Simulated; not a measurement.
# How the lattice of K takes up heat

K in the cubic space group Im3̄m, with a = 5.292 Å. The phonons behind the curve were computed with PBE by linear response on a 4 × 4 × 4 mesh of wavevectors (a plane-wave cutoff of 898 eV and 8 × 8 × 8 k-points).

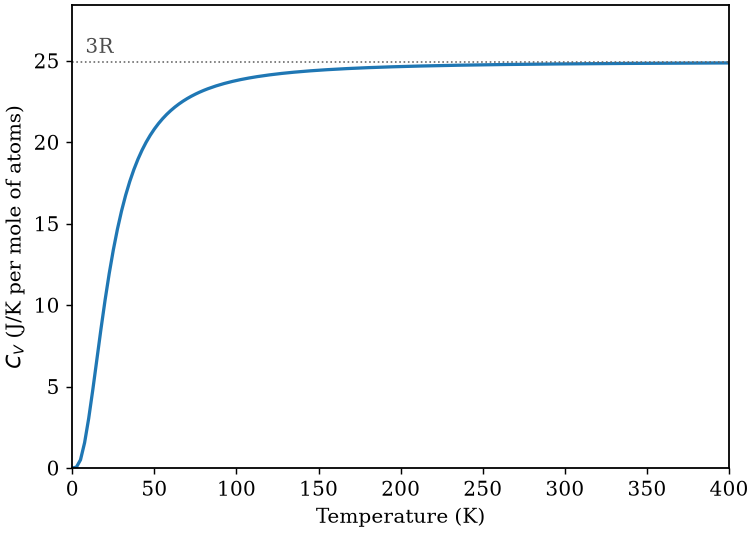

At 300 K the heat capacity is 24.8 J/K per mole of atoms, 99 % of the classical 3R = 24.9. Half of 3R is reached at 23 K and 90 % at 66 K. The highest phonon frequency is 76 cm⁻¹, which corresponds to 109 K: far below that temperature the stiffest modes are hardly excited. All of this is harmonic, at constant volume.

The run (DFPT phonons and electron-phonon coupling, PBE, K, 1 atom, k-mesh 8×8×8, cutoff 898 eV, q-mesh 4×4×4) took 2 min on 8 threads of Arm Neoverse V2, shared host.
